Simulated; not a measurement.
# WH (octet): correlated methods under varied settings

Aim: run WH (octet) at one geometry under a spread of methods and options, and see what each costs and gives.

Program: an electronic-structure code, Gaussian basis. Level of theory: the settings change from run to run. These are calculated values, not measurements.

15 further runs of the same task are left out: 2 for a known fault of the program, 3 that didn't finish, 10 set aside as unsound or not needed.

### Step 1. The system

The geometry is a PBE0/def2-TZVP stationary point (not a proven minimum) of the parent state, kept for this charge and spin. No spin-orbit coupling is included. Elements past krypton take def2 core potentials.

2 atoms, charge 0, spin multiplicity 8.

Atoms are counted from 1 here; the program's logs count them from 0.

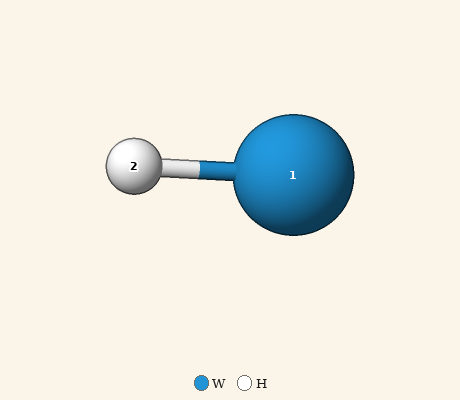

The geometry (tungsten blue, hydrogen white); atoms are numbered from 1 in the order of the file.

### Step 2. NEVPT2(7,8)/def2-mTZVP

File in.yaml:

```yaml
crystal:
  periodic: [false, false, false]
  atoms:
    - {symbol: W, position_ang: [0.000000, 0.000000, 0.000000]}
    - {symbol: H, position_ang: [0.000000, 0.000000, 1.712600]}
basis:
  gaussian: {orbitals: def2-mTZVP}
magnetization: {spin_polarized: false, initial_magnetization: 7}
correlation: {method: sc_nevpt2, electrons: valence, active_space: {window: {electrons: 7, orbitals: 8}}}
```

On the command line:

```bash
$ dft run in.yaml --threads 1 --pin off --events-out ev --progress --plain --max-ram 2393MiB
```

The log of the run:

```text
Functional definition: HF
  name "HF"
  cite "Fock, Z. Phys. 61, 126 (1930) doi:10.1007/BF01340294"
  parent pbe
  exchange = exact_x
  correlation = 0
447 factors; integrals over basis functions are off by at most 1.8e-4 eV
mean field evaluation 1: about -1815.9290 eV, gradient 1.0e1 eV
mean field evaluation 2: about -1815.9383 eV, gradient 1.0e1 eV
mean field evaluation 4: about -1816.8080 eV, gradient 2.0e0 eV
mean field evaluation 8: about -1816.8266 eV, gradient 1.9e-4 eV
mean field evaluation 16: about -1816.7019 eV, gradient 2.0e0 eV
mean field -1816.82659121 eV, -66.7671457377 hartree, gradient 7.9e-6 eV, S^2 15.750000; 2 other end points of the search recorded, 0 dependent functions left out
reference -1816.82659121 eV, -66.7671457377 hartree; 11, 4 occupied and 28, 35 virtual orbitals, 447 factors
state -1816.82659121 eV, -66.7671457377 hartree
state -1816.82659121 eV, -66.7671457377 hartree; corrected -1820.53052854 eV, -66.9032629241 hartree
WARN: 1 active orbitals are nearly empty or full. The corrections depend on them more than the energy does, and are more stable in an active space without them
Total energy: -1820.53052854 eV, -66.9032629241 hartree
```

Wall time 1.9 s (1 thread of AMD EPYC, shared host).

From the report: 2 determinants; active occupations 1.00, 1.00, 1.00, 1.00, 1.00, 1.00, 1.00, 0.00. The report marks this result as in doubt.

### Step 3. CASSCF(7,8)/def2-mTZVP

Changes to in.yaml since step 2:

```diff
@@ -8,2 +8,3 @@
 magnetization: {spin_polarized: false, initial_magnetization: 7}
-correlation: {method: sc_nevpt2, electrons: valence, active_space: {window: {electrons: 7, orbitals: 8}}}
+correlation: {active_space: {window: {electrons: 7, orbitals: 8}}}
+output: {forces: true}
```

Same command.

The log of the run:

```text
Functional definition: HF
  name "HF"
  cite "Fock, Z. Phys. 61, 126 (1930) doi:10.1007/BF01340294"
  parent pbe
  exchange = exact_x
  correlation = 0
447 factors; integrals over basis functions are off by at most 1.8e-4 eV
mean field evaluation 1: about -1815.9290 eV, gradient 1.0e1 eV
mean field evaluation 2: about -1815.9383 eV, gradient 1.0e1 eV
mean field evaluation 4: about -1816.8080 eV, gradient 2.0e0 eV
mean field evaluation 8: about -1816.8266 eV, gradient 1.9e-4 eV
mean field evaluation 16: about -1816.7019 eV, gradient 2.0e0 eV
mean field -1816.82659121 eV, -66.7671457377 hartree, gradient 7.9e-6 eV, S^2 15.750000; 2 other end points of the search recorded, 0 dependent functions left out
reference -1816.82659121 eV, -66.7671457377 hartree; 11, 4 occupied and 28, 35 virtual orbitals, 447 factors
state -1816.82659121 eV, -66.7671457377 hartree
the calculation of the forces begins
Total energy: -1816.82659121 eV, -66.7671457377 hartree
Atom 0 at     0.000000     0.000000     0.000000 Å, force    -0.000000     0.000000    -4.646720 eV/Å
Atom 1 at     0.000000     0.000000     1.712600 Å, force     0.000000    -0.000000     4.646720 eV/Å
Dipole moment:    -0.000000    -0.000000     0.745348 e Å
```

Wall time 1.3 s (1 thread of AMD EPYC, shared host).

From the report: 8 determinants; active occupations 1.00, 1.00, 1.00, 1.00, 1.00, 1.00, 1.00, 0.00. With so small a space the active step adds no correlation: the energy is the mean field's.

### Step 4. CCSD/def2-SVPD

File in.yaml:

```yaml
crystal:
  periodic: [false, false, false]
  atoms:
    - {symbol: W, position_ang: [0.000000, 0.000000, 0.000000]}
    - {symbol: H, position_ang: [0.000000, 0.000000, 1.712600]}
basis:
  gaussian: {orbitals: def2-SVPD}
magnetization: {spin_polarized: true, initial_magnetization: 7}
hamiltonian: {xc: {name: r2SCAN}}
correlation: {method: ccsd, electrons: outside_noble_gas}
output: {forces: true}
```

Launched as before.

The log of the run:

```text
Functional definition: r2SCAN
  name "r2SCAN"
  cite "Furness, Kaplan, Ning, Perdew & Sun, J. Phys. Chem. Lett. 11, 8208 (2020) doi:10.1021/acs.jpclett.0c02405"
  cite "Furness, Kaplan, Ning, Perdew & Sun, J. Phys. Chem. Lett. 11, 9248 (2020) doi:10.1021/acs.jpclett.0c03077"
  parent r2scan
  parameter k0 = 0.174
  parameter k1 = 0.065
  parameter a1 = 4.9479
  exchange = r2scan_x(k0 = k0, k1 = k1, a1 = a1)
  correlation = r2scan_c
403 factors; integrals over basis functions are off by at most 9.2e-4 eV
mean field evaluation 1: about -1833.4513 eV, gradient 1.3e1 eV
mean field evaluation 2: about -1833.4519 eV, gradient 1.3e1 eV
mean field evaluation 4: about -1834.5752 eV, gradient 6.9e-1 eV
mean field evaluation 8: about -1834.5786 eV, gradient 2.3e-3 eV
mean field evaluation 16: about -1832.5966 eV, gradient 6.0e0 eV
mean field -1834.57863343 eV, -67.4195212563 hartree, gradient 6.7e-6 eV, S^2 15.751255; 0 other end points of the search recorded, 0 dependent functions left out
4 core orbitals not correlated: weight in the atoms' cores, before any rotation towards them, 0.998 or more for the frozen orbitals, at most 0.002 for the correlated occupied ones
reference -1817.23784494 eV, -66.7822590337 hartree; 7, 0 occupied and 32, 39 virtual orbitals, 403 factors
second order -1.65524550 eV of doubles, -0.07029780 eV of singles
cycle   1  -1.90855745 eV  change   -1.8e-1 eV  update   3.1e-2
cycle   2  -1.94780029 eV  change   -3.9e-2 eV  update   1.1e-2
cycle   3  -1.94850229 eV  change   -7.0e-4 eV  update   3.0e-3
cycle   4  -1.94828198 eV  change    2.2e-4 eV  update   8.1e-4
cycle   5  -1.94836078 eV  change   -7.9e-5 eV  update   3.0e-4
cycle   6  -1.94834094 eV  change    2.0e-5 eV  update   1.2e-4
cycle   7  -1.94834312 eV  change   -2.2e-6 eV  update   3.3e-5
cycle   8  -1.94834138 eV  change    1.7e-6 eV  update   8.9e-6
cycle   9  -1.94834274 eV  change   -1.4e-6 eV  update   1.8e-6
cycle  10  -1.94834249 eV  change    2.5e-7 eV  update   3.9e-7
the calculation of the forces begins
Total energy: -1819.18618743 eV, -66.8538592995 hartree
Atom 0 at     0.000000     0.000000     0.000000 Å, force    -0.000000    -0.000000    -4.189802 eV/Å
Atom 1 at     0.000000     0.000000     1.712600 Å, force     0.000000     0.000000     4.189802 eV/Å
Dipole moment:     0.000000     0.000000     0.613824 e Å
```

Run time: 6.5 s. Hardware: 1 thread of AMD EPYC, shared host.

From the report: ⟨S²⟩ of the determinant 15.751 (pure octet: 15.75); correlation -1.9483 eV; T1 0.021; largest double amplitude 0.04. The orbitals are Kohn-Sham ones, so correlation energy and T1 don't compare with those on Hartree-Fock orbitals.

### Step 5. CASSCF(11,10)/def2-mTZVP

File in.yaml:

```yaml
crystal:
  periodic: [false, false, false]
  atoms:
    - {symbol: W, position_ang: [0.000000, 0.000000, 0.000000]}
    - {symbol: H, position_ang: [0.000000, 0.000000, 1.712600]}
basis:
  gaussian: {orbitals: def2-mTZVP}
magnetization: {spin_polarized: false, initial_magnetization: 7}
hamiltonian: {pseudopotentials: {relativity: none}}
correlation: {active_space: {window: {electrons: 11, orbitals: 10}}}
output: {forces: true}
```

Same command.

The log of the run:

```text
Functional definition: HF
  name "HF"
  cite "Fock, Z. Phys. 61, 126 (1930) doi:10.1007/BF01340294"
  parent pbe
  exchange = exact_x
  correlation = 0
447 factors; integrals over basis functions are off by at most 1.8e-4 eV
mean field evaluation 1: about -1815.9290 eV, gradient 1.0e1 eV
mean field evaluation 2: about -1815.9383 eV, gradient 1.0e1 eV
mean field evaluation 4: about -1816.8080 eV, gradient 2.0e0 eV
mean field evaluation 8: about -1816.8266 eV, gradient 1.9e-4 eV
mean field evaluation 16: about -1816.7019 eV, gradient 2.0e0 eV
mean field -1816.82659121 eV, -66.7671457377 hartree, gradient 7.9e-6 eV, S^2 15.750000; 2 other end points of the search recorded, 0 dependent functions left out
reference -1816.82659121 eV, -66.7671457377 hartree; 11, 4 occupied and 28, 35 virtual orbitals, 447 factors
state -1817.10931058 eV, -66.7775354830 hartree
the calculation of the forces begins
Total energy: -1817.10931058 eV, -66.7775354830 hartree
Atom 0 at     0.000000     0.000000     0.000000 Å, force    -0.000000     0.000000    -4.638388 eV/Å
Atom 1 at     0.000000     0.000000     1.712600 Å, force     0.000000    -0.000000     4.638388 eV/Å
Dipole moment:     0.000000     0.000000     0.744071 e Å
```

It took 9 s on 1 thread of AMD EPYC, shared host.

From the report: 450 determinants; active occupations 2.00, 2.00, 1.00, 1.00, 1.00, 1.00, 1.00, 1.00, 1.00, 0.00.

### Step 6. CASSCF(9,10)/def2-SVP

File in.yaml:

```yaml
crystal:
  periodic: [false, false, false]
  atoms:
    - {symbol: W, position_ang: [0.000000, 0.000000, 0.000000]}
    - {symbol: H, position_ang: [0.000000, 0.000000, 1.712600]}
basis:
  gaussian: {orbitals: def2-SVP}
magnetization: {spin_polarized: false, initial_magnetization: 7}
correlation: {active_space: {window: {electrons: 9, orbitals: 10}, states: [{multiplicity: 8, weights: [0.5, 1, 1, 0.5]}]}}
output: {forces: true}
```

Launched as before.

The log of the run:

```text
Functional definition: HF
  name "HF"
  cite "Fock, Z. Phys. 61, 126 (1930) doi:10.1007/BF01340294"
  parent pbe
  exchange = exact_x
  correlation = 0
664 factors; integrals over basis functions are off by at most 2.1e-7 eV
mean field evaluation 1: about -1816.2948 eV, gradient 9.8e0 eV
mean field evaluation 2: about -1816.3037 eV, gradient 9.8e0 eV
mean field evaluation 4: about -1817.1869 eV, gradient 1.5e0 eV
mean field evaluation 8: about -1817.2029 eV, gradient 3.7e-4 eV
mean field -1817.20290610 eV, -66.7809750547 hartree, gradient 2.2e-6 eV, S^2 15.750000; 0 other end points of the search recorded, 0 dependent functions left out
reference -1817.20290610 eV, -66.7809750547 hartree; 11, 4 occupied and 26, 33 virtual orbitals, 664 factors
state -1816.90965207 eV, -66.7701981680 hartree
state -1815.72423475 eV, -66.7266348849 hartree
state -1815.72423475 eV, -66.7266348849 hartree
state -1813.82078092 eV, -66.6566842469 hartree
1 active orbitals were swapped for others, from the solution at -1815.59987191 eV, -66.7220646351 hartree to that at -1815.60456200 eV, -66.7222369924 hartree; typed "places" are swapped only where nearly empty or full, and so, without "given_window_search", are "orbital_numbers", "shells" and a window whose orbitals a file names under [Active]
the calculation of the forces begins
Total energy: -1815.60456200 eV, -66.7222369924 hartree
Atom 0 at     0.000000     0.000000     0.000000 Å, force    -0.000000     0.000000    -3.618077 eV/Å
Atom 1 at     0.000000     0.000000     1.712600 Å, force     0.000000    -0.000000     3.618077 eV/Å
Dipole moment:    -0.000000     0.000000     0.298214 e Å
```

Run time: 10 s. Hardware: 1 thread of AMD EPYC, shared host.

From the report: 450 determinants; active occupations (of the averaged states) 2.00, 1.00, 1.00, 1.00, 1.00, 0.92, 0.92, 0.42, 0.42, 0.34.

### Step 7. The runs in one table

 † marks a result that the program doubts.

```
                                         level         correlated  functions  energy (eV)   time
                      NEVPT2(7,8)/def2-mTZVP †            valence         39   -1820.5305  1.9 s
                        CASSCF(7,8)/def2-mTZVP                            39   -1816.8266  1.3 s
           CCSD/def2-SVPD (on r2SCAN orbitals)  outside noble gas         43   -1819.1862  6.5 s
                      CASSCF(11,10)/def2-mTZVP                            39   -1817.1093    9 s
CASSCF(9,10)/def2-SVP (mean of several states)                            37   -1815.6046   10 s
```

### Step 8. What came out

| quantity | value |
| --- | --- |
| runs | 5 |
| quickest | CASSCF(7,8)/def2-mTZVP, 1.3 s |
| slowest | CASSCF(9,10)/def2-SVP (mean of several states), 10 s |

In words: Total energies in different bases, with other cores or another treatment of relativity can't be set against each other. CASSCF(9,10)/def2-SVP (mean of several states) took 7 times as long as CASSCF(7,8)/def2-mTZVP; the jobs differ in more than the method.
